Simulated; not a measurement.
**Single-point calculation, with input and output: LiBSiH3O**

System: LiBSiH3O, multiplicity 2.
Method: UKS PBE0-D4/def2-TZVPP.

The geometry comes from this level: PBE0-D4/def2-TZVP.

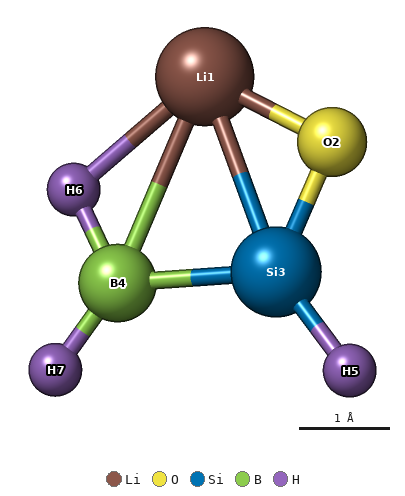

Figure 1. The structure as given in the input (ball-and-stick view, seen at a tilt; atoms are numbered from 1 in the order of the input). Sticks mark near contacts.

The input:
```yaml
crystal:
  periodic: [false, false, false]
  atoms:
    - {symbol: Li, position_ang: [-1.665194, 1.795269, -0.837411]}
    - {symbol: O, position_ang: [-1.479005, 0.411241, -1.917762]}
    - {symbol: Si, position_ang: [-0.464711, -0.336460, -0.970528]}
    - {symbol: B, position_ang: [-0.057069, 0.595938, 0.648976]}
    - {symbol: H, position_ang: [0.064019, -1.656904, -1.413044]}
    - {symbol: H, position_ang: [-0.611314, 1.679467, 0.809497]}
    - {symbol: H, position_ang: [0.672302, 0.257925, 1.529396]}
basis:
  gaussian: {orbitals: def2-TZVPP}
magnetization: {spin_polarized: true, initial_magnetization: 1}
hamiltonian: {xc: pbe0, dispersion: d4}
output: {orbitals: {seedname: orbitals}}
```

Hardware: 2 threads of Arm Neoverse V2, 108 GiB of memory available, shared host.

Run as:
```bash
dft run in.yaml --threads 2 --pin off --events-out ev --progress --plain --max-ram 4352MiB
```

What the program printed:
```
Functional definition: PBE0
  name "PBE0"
  cite "Adamo & Barone, J. Chem. Phys. 110, 6158 (1999) doi:10.1063/1.478522"
  cite "Perdew, Burke & Ernzerhof, Phys. Rev. Lett. 77, 3865 (1996) doi:10.1103/PhysRevLett.77.3865"
  parent pbe
  parameter a = 0.25
  parameter kappa = 0.804
  parameter beta = 0.06672455060314922
  exchange = (1 - a)*pbe_x(kappa = kappa, mu = beta*pi^2/3) + a*exact_x
  correlation = pbe_c(beta = beta)
933 factors; their error is unknown
mean field evaluation 1: about -10840.9322 eV, gradient 4.7e1 eV
mean field evaluation 2: about -10802.4971 eV, gradient 1.0e2 eV
mean field evaluation 4: about -10849.2573 eV, gradient 7.0e0 eV
mean field evaluation 8: about -10849.5794 eV, gradient 1.8e-1 eV
mean field evaluation 16: about -10849.5795 eV, gradient 3.0e-5 eV
mean field -10849.57952288 eV, -398.7146933567 hartree, gradient 3.0e-5 eV, S^2 0.754809; 0 other end points of the search recorded, 0 dependent functions left out
reference -10849.57956155 eV, -398.7146947777 hartree; 17, 16 occupied and 148, 149 virtual orbitals, 933 factors
Total energy: -10849.68421846 eV, -398.7185408482 hartree
```

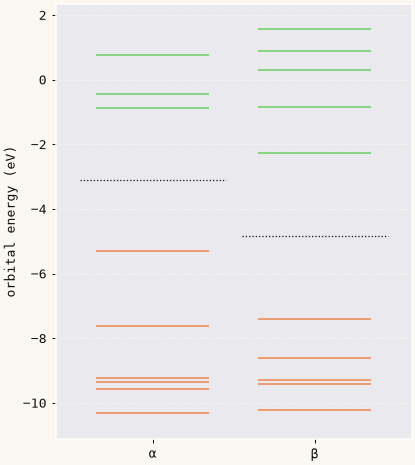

Figure 2. Orbital energies near the frontier for α and β spins; the dotted line parts filled from empty levels, and levels within 0.02 eV of each other stand side by side. α: highest filled −5.31 eV, lowest empty −0.87 eV, 4.44 eV apart; β: highest filled −7.40 eV, lowest empty −2.27 eV, 5.13 eV apart.

Key numbers:

```tsv
quantity	value
outcome	converged
total energy	−10849.6842 eV
mean-field energy	−10849.5796 eV
dispersion energy	−0.1047 eV
⟨S²⟩	0.755
SCF solution under orbital rotations	stable
HOMO (either spin)	−5.31 eV
LUMO (either spin)	−2.27 eV
wall time	4.2 s (CPU time 8.1 s)
peak memory	0.37 GiB
```
